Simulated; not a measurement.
# CH5B2NO: one molecule under many settings, part 2 of 2

Gaussian basis; the settings change from run to run. The steps go on from the part before.

### Step 7. wB97M-V/STO-3G

Options: multiplicity 3, the search for lower states set to off.

File in.yaml:

```yaml
crystal:
  periodic: [false, false, false]
  atoms:
    - {symbol: B, position_ang: [-1.410901, -0.022452, 1.343774]}
    - {symbol: B, position_ang: [-0.891983, 0.042149, -0.208194]}
    - {symbol: C, position_ang: [0.625683, 0.010336, -0.619416]}
    - {symbol: N, position_ang: [1.022557, -1.025181, -1.224717]}
    - {symbol: O, position_ang: [1.365785, 1.064587, -0.203888]}
    - {symbol: H, position_ang: [-1.654549, 0.979793, 1.956406]}
    - {symbol: H, position_ang: [-1.599730, -1.058837, 1.914609]}
    - {symbol: H, position_ang: [-1.688017, 0.084448, -1.104021]}
    - {symbol: H, position_ang: [2.035223, -1.080972, -1.349149]}
    - {symbol: H, position_ang: [2.278733, 0.954928, -0.502402]}
basis:
  gaussian: {orbitals: STO-3G}
magnetization: {spin_polarized: true, initial_magnetization: 2}
hamiltonian: {xc: {name: wB97M-V}}
scf: {lower_state_search: off}
output: {forces: true}
```

The run is started by

```
dft run in.yaml --threads 2 --pin off --events-out ev --progress --plain --max-ram 4352MiB
```

Standard output:

```text
Functional definition: wB97M-V
  name "wB97M-V"
  cite "Mardirossian & Head-Gordon, J. Chem. Phys. 144, 214110 (2016) doi:10.1063/1.4952647"
  cite "Becke, J. Chem. Phys. 107, 8554 (1997) doi:10.1063/1.475007"
  cite "Vydrov & Van Voorhis, J. Chem. Phys. 133, 244103 (2010) doi:10.1063/1.3521275"
  # Of w^i u^j: cxij and so on, Table III.
  parameter omega = 0.3/bohr
  parameter cx = 0.15
  parameter cx01 = 1.007
  parameter cx10 = 0.259
  parameter css00 = 0.443
  parameter css04 = -1.437
  parameter css10 = -4.535
  parameter css20 = -3.390
  parameter css43 = 4.278
  parameter cos00 = 1.000
  parameter cos10 = 1.358
  parameter cos20 = 2.924
  parameter cos21 = -8.812
  parameter cos60 = -1.390
  parameter cos61 = 9.142
  parameter b = 6.0
  parameter c = 0.01
  gx(w, u) = 1 - cx + cx01*u + cx10*w
  gss(w, u) = css00 + css04*u^4 + css10*w + css20*w^2 + css43*w^4*u^3
  gos(w, u) = cos00 + cos10*w + (cos20 + cos21*u)*w^2 + (cos60 + cos61*u)*w^6
  exchange = spin_sum(e_x_unif_sr(omega)*gx(b97_w, b97_u_x)) + cx*exact_x_sr(omega) + exact_x_lr(omega)
  correlation = spin_sum(e_c_pw_mod_same_spin*gss(b97_w, b97_u_same))
      + integral(e_c_pw_mod_opposite_spin*gos(b97_w_opposite, b97_u_opposite)) + vv10(b, c)
these checks for a lower state are left out or cut short: stability, starts, cluster_reference, orbital_swaps, neighbouring_geometries, increment
411 factors; integrals over basis functions are off by at most 1.6e-4 eV
155 factors; integrals over basis functions are off by at most 2.7e-6 eV
mean field evaluation 1: about -5917.7122 eV, gradient 2.1e1 eV
mean field evaluation 2: about -5916.6958 eV, gradient 2.9e1 eV
mean field evaluation 4: about -5921.2371 eV, gradient 2.2e0 eV
mean field evaluation 8: about -5921.3295 eV, gradient 3.6e-1 eV
mean field evaluation 16: about -5921.6302 eV, gradient 9.3e-1 eV
mean field -5921.65127560 eV, -217.6166705389 hartree, gradient 4.1e-6 eV, S^2 2.005554; 0 other end points of the search recorded, 0 dependent functions left out
the calculation of the forces begins
reference -5921.65130415 eV, -217.6166715882 hartree; 19, 17 occupied and 11, 13 virtual orbitals, 411 factors
Total energy: -5921.65130415 eV, -217.6166715882 hartree
Atom 0 at    -1.410901    -0.022452     1.343774 Å, force    -0.290999     0.805123     0.440659 eV/Å
Atom 1 at    -0.891983     0.042149    -0.208194 Å, force     0.639574     0.204130    -0.414678 eV/Å
Atom 2 at     0.625683     0.010336    -0.619416 Å, force    -8.693167     6.563689     5.857362 eV/Å
Atom 3 at     1.022557    -1.025181    -1.224717 Å, force     3.005322    -7.493534    -6.712720 eV/Å
Atom 4 at     1.365785     1.064587    -0.203888 Å, force    -1.110625     2.519458     1.892768 eV/Å
Atom 5 at    -1.654549     0.979793     1.956406 Å, force     0.203158    -0.723515    -0.061180 eV/Å
Atom 6 at    -1.599730    -1.058837     1.914609 Å, force     0.045952     0.614209    -0.345535 eV/Å
Atom 7 at    -1.688017     0.084448    -1.104021 Å, force     0.586236    -0.825765     0.443493 eV/Å
Atom 8 at     2.035223    -1.080972    -1.349149 Å, force     2.257600    -1.072329     0.083092 eV/Å
Atom 9 at     2.278733     0.954928    -0.502402 Å, force     3.356949    -0.591467    -1.183261 eV/Å
Dipole moment:     0.999512     0.026802    -0.179747 e Å
Checks for a lower state left out: stability, starts, cluster_reference, orbital_swaps, neighbouring_geometries, increment
```

Run time: 4.4 s. Hardware: 2 threads of Arm Neoverse V2, shared host.

Largest force 12.368 eV/Å, dipole 4.88 D, ⟨S²⟩ 2.006.

### Step 8. LC-wPBE/ANO-RCC-VTZP

Set apart from the defaults: atoms shaken by 0.15 Å, a grid of angular degree 47, the search for lower states set to off.

File in.yaml:

```yaml
crystal:
  periodic: [false, false, false]
  atoms:
    - {symbol: B, position_ang: [-1.699535, 0.154048, 1.415824]}
    - {symbol: B, position_ang: [-1.010139, -0.075606, -0.119132]}
    - {symbol: C, position_ang: [0.650885, 0.140902, -0.764359]}
    - {symbol: N, position_ang: [1.042622, -1.050896, -1.262316]}
    - {symbol: O, position_ang: [1.378345, 1.086475, -0.349555]}
    - {symbol: H, position_ang: [-1.560920, 1.106912, 1.877051]}
    - {symbol: H, position_ang: [-1.731694, -0.961829, 1.889594]}
    - {symbol: H, position_ang: [-1.539280, 0.062844, -1.001505]}
    - {symbol: H, position_ang: [2.081848, -1.359291, -1.383572]}
    - {symbol: H, position_ang: [2.390891, 0.832072, -0.768056]}
basis:
  gaussian: {orbitals: ANO-RCC-VTZP, final_grid: {core_spheres: 20, valence_spheres: 16, degree: 47}}
hamiltonian: {xc: {name: LC-wPBE}}
scf: {lower_state_search: off}
```

Launched as before.

Standard output (excerpt; [...] marks lines left out):

```text
Functional definition: LC-wPBE
  name "LC-wPBE"
  cite "Vydrov & Scuseria, J. Chem. Phys. 125, 234109 (2006) doi:10.1063/1.2409292"
  cite "Heyd & Scuseria, J. Chem. Phys. 120, 7274 (2004) doi:10.1063/1.1668634"
  cite "Ernzerhof & Perdew, J. Chem. Phys. 109, 3313 (1998) doi:10.1063/1.476928"
  cite "Perdew, Burke & Ernzerhof, Phys. Rev. Lett. 77, 3865 (1996) doi:10.1103/PhysRevLett.77.3865"
  parent pbe
[...]
1487 factors; their error is unknown
537 factors; integrals over basis functions are off by at most 3.8e-5 eV
[...]
mean field -6004.44685917 eV, -220.6593521142 hartree, gradient 7.1e-6 eV, S^2 0.000000; 0 other end points of the search recorded, 0 dependent functions left out
reference -6004.44685918 eV, -220.6593521146 hartree; 18, 18 occupied and 202, 202 virtual orbitals, 1487 factors
Total energy: -6004.44685918 eV, -220.6593521146 hartree
Relativity: scalar
Checks for a lower state left out: stability, starts, cluster_reference, orbital_swaps, neighbouring_geometries, increment
```

It took 7.5 s on 2 threads of Arm Neoverse V2, shared host; peak memory 0.47 GiB.

### Step 9. PBE/pcseg-2

Options: the search for lower states set to off.

File in.yaml:

```yaml
crystal:
  periodic: [false, false, false]
  atoms:
    - {symbol: B, position_ang: [-1.410901, -0.022452, 1.343774]}
    - {symbol: B, position_ang: [-0.891983, 0.042149, -0.208194]}
    - {symbol: C, position_ang: [0.625683, 0.010336, -0.619416]}
    - {symbol: N, position_ang: [1.022557, -1.025181, -1.224717]}
    - {symbol: O, position_ang: [1.365785, 1.064587, -0.203888]}
    - {symbol: H, position_ang: [-1.654549, 0.979793, 1.956406]}
    - {symbol: H, position_ang: [-1.599730, -1.058837, 1.914609]}
    - {symbol: H, position_ang: [-1.688017, 0.084448, -1.104021]}
    - {symbol: H, position_ang: [2.035223, -1.080972, -1.349149]}
    - {symbol: H, position_ang: [2.278733, 0.954928, -0.502402]}
basis:
  gaussian: {orbitals: pcseg-2}
hamiltonian: {xc: {name: PBE}}
scf: {lower_state_search: off}
output: {forces: true}
```

Launched as before.

Standard output (excerpt; [...] marks lines left out):

```text
Functional definition: PBE
  name "PBE"
  cite "Perdew, Burke & Ernzerhof, Phys. Rev. Lett. 77, 3865 (1996) doi:10.1103/PhysRevLett.77.3865"
  parent pbe
[...]
1082 factors; their error is unknown
[...]
mean field -6000.80831288 eV, -220.5256380043 hartree, gradient 5.5e-6 eV, S^2 0.000000; 0 other end points of the search recorded, 0 dependent functions left out
[...]
reference -6000.80837271 eV, -220.5256402030 hartree; 18, 18 occupied and 202, 202 virtual orbitals, 1082 factors
Total energy: -6000.80837271 eV, -220.5256402030 hartree
Atom 0 at    -1.410901    -0.022452     1.343774 Å, force     0.070675    -0.005360    -0.280487 eV/Å
Atom 1 at    -0.891983     0.042149    -0.208194 Å, force    -0.066044    -0.018804     0.289925 eV/Å
Atom 2 at     0.625683     0.010336    -0.619416 Å, force    -0.445936     0.171747     0.142160 eV/Å
Atom 3 at     1.022557    -1.025181    -1.224717 Å, force    -0.082837    -0.654068    -0.397434 eV/Å
Atom 4 at     1.365785     1.064587    -0.203888 Å, force    -0.124250     0.655979     0.391068 eV/Å
Atom 5 at    -1.654549     0.979793     1.956406 Å, force    -0.039070     0.110258     0.084737 eV/Å
Atom 6 at    -1.599730    -1.058837     1.914609 Å, force    -0.022884    -0.110551     0.090907 eV/Å
Atom 7 at    -1.688017     0.084448    -1.104021 Å, force    -0.098355     0.009228    -0.115429 eV/Å
Atom 8 at     2.035223    -1.080972    -1.349149 Å, force     0.340436    -0.097519    -0.043751 eV/Å
Atom 9 at     2.278733     0.954928    -0.502402 Å, force     0.468265    -0.060912    -0.161696 eV/Å
Dipole moment:     0.359549     0.199104     0.048225 e Å
Checks for a lower state left out: stability, starts, cluster_reference, orbital_swaps, neighbouring_geometries, increment
```

Wall time 2 s (2 threads of Arm Neoverse V2, shared host).

Largest force 0.774 eV/Å, dipole 1.99 D.

### Step 10. wB97X-V/pcseg-2

This run has atoms shaken by 0.15 Å.

File in.yaml:

```yaml
crystal:
  periodic: [false, false, false]
  atoms:
    - {symbol: B, position_ang: [-1.384046, -0.039584, 1.208509]}
    - {symbol: B, position_ang: [-0.748255, 0.103771, -0.116687]}
    - {symbol: C, position_ang: [0.875743, -0.160417, -0.603802]}
    - {symbol: N, position_ang: [0.911816, -0.903622, -0.972791]}
    - {symbol: O, position_ang: [1.495490, 0.992276, -0.155289]}
    - {symbol: H, position_ang: [-1.462225, 1.040764, 1.914172]}
    - {symbol: H, position_ang: [-1.604024, -0.949693, 2.122583]}
    - {symbol: H, position_ang: [-1.722861, 0.088054, -1.071031]}
    - {symbol: H, position_ang: [2.132983, -0.777889, -0.981814]}
    - {symbol: H, position_ang: [2.251995, 0.679772, -0.829725]}
basis:
  gaussian: {orbitals: pcseg-2}
hamiltonian: {xc: {name: wB97X-V}}
output: {forces: true}
```

Same command.

Standard output (excerpt; [...] marks lines left out):

```text
Functional definition: wB97X-V
  name "wB97X-V"
  cite "Mardirossian & Head-Gordon, Phys. Chem. Chem. Phys. 16, 9904 (2014) doi:10.1039/C3CP54374A"
  cite "Becke, J. Chem. Phys. 107, 8554 (1997) doi:10.1063/1.475007"
  cite "Vydrov & Van Voorhis, J. Chem. Phys. 133, 244103 (2010) doi:10.1063/1.3521275"
[...]
      + integral(e_c_pw_opposite_spin*poly(b97_u_opposite, cos0, cos1)) + vv10(b, c)
1082 factors; their error is unknown
292 factors; integrals over basis functions are off by at most 1.2e-5 eV
[...]
mean field -5984.68182737 eV, -219.9330005929 hartree, gradient 5.3e-5 eV, S^2 0.000000; 0 other end points of the search recorded, 0 dependent functions left out
[...]
reference -5984.68182454 eV, -219.9330004887 hartree; 18, 18 occupied and 202, 202 virtual orbitals, 1082 factors
Total energy: -5984.68182454 eV, -219.9330004887 hartree
Atom 0 at    -1.384046    -0.039584     1.208509 Å, force    -1.000510    -0.212795     7.226835 eV/Å
Atom 1 at    -0.748255     0.103771    -0.116687 Å, force    -1.105403     0.180557    -5.082414 eV/Å
Atom 2 at     0.875743    -0.160417    -0.603802 Å, force   -15.897266   118.168614    60.696285 eV/Å
Atom 3 at     0.911816    -0.903622    -0.972791 Å, force    12.393798  -116.762448   -58.488771 eV/Å
Atom 4 at     1.495490     0.992276    -0.155289 Å, force     2.986957    -2.103193    -2.946779 eV/Å
Atom 5 at    -1.462225     1.040764     1.914172 Å, force    -0.261204    -0.928970    -1.307561 eV/Å
Atom 6 at    -1.604024    -0.949693     2.122583 Å, force     0.119298     0.968434    -1.917198 eV/Å
Atom 7 at    -1.722861     0.088054    -1.071031 Å, force     2.022075     0.376083     1.392103 eV/Å
Atom 8 at     2.132983    -0.777889    -0.981814 Å, force     0.261085    -2.179976    -1.357383 eV/Å
Atom 9 at     2.251995     0.679772    -0.829725 Å, force     0.481170     2.493695     1.784882 eV/Å
Dipole moment:     0.236561    -0.043599    -0.177337 e Å
```

It took 10 s on 2 threads of Arm Neoverse V2, shared host; peak memory 0.58 GiB.

Largest force 133.793 eV/Å, dipole 1.44 D.

### Step 11. All runs side by side

| level | charge | multiplicity | geometry | functions | energy (eV) | time |
| --- | --- | --- | --- | --- | --- | --- |
| revPBE/def2-mTZVPP | 0 | 1 | relaxed | 130 | -6007.019 | 1.3 s |
| MP2/STO-3G | 0 | 1 | relaxed | 30 | -5898.262 | 0.2 s |
| BLYP/6-31++G** | 0 | 1 | scaled | 125 | -6003.759 | 3.1 s |
| SPW92/def2-mTZVPP | 0 | 1 | relaxed | 130 | -5955.545 | 1.4 s |
| r2SCAN0/def2-SVP | 0 | 1 | shaken | 95 | -5996.367 | 1.9 s |
| wB97M-V/STO-3G | 0 | 3 | relaxed | 30 | -5921.651 | 4.4 s |
| LC-wPBE/ANO-RCC-VTZP | 0 | 1 | shaken | 220 | -6004.447 | 7.5 s |
| PBE/pcseg-2 | 0 | 1 | relaxed | 220 | -6000.808 | 2 s |
| wB97X-V/pcseg-2 | 0 | 1 | shaken | 220 | -5984.682 | 10 s |

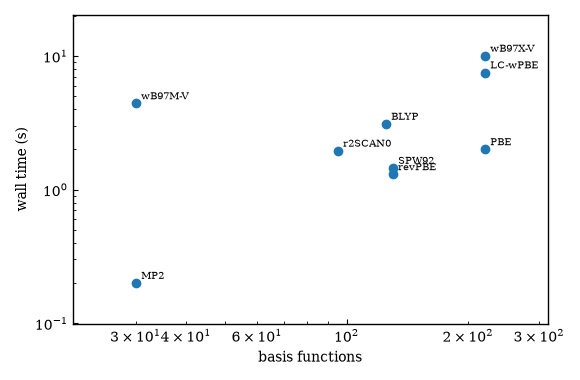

Wall time against the number of basis functions (shared host).

### Step 12. Outcome

This closing draws on all 2 parts.

```
                                         quantity                  value
                                             runs                      9
                                         quickest      MP2/STO-3G, 0.2 s
                                          slowest  wB97X-V/pcseg-2, 10 s
spread of total energies, same state and geometry               108.8 eV
                  dipole, same state and geometry         1.99 to 2.03 D
```

In words: wB97X-V/pcseg-2 took 50 times as long as MP2/STO-3G. The jobs differ in tasks and options as well as level. The totals spread over 109 eV; they can't be compared across methods or bases. At the PBE0-D4/def2-TZVP geometry and in the same state, runs without warnings or point charges leave forces up to 0.79 eV/Å (SPW92/def2-mTZVPP), against 133.8 eV/Å where the atoms were moved.
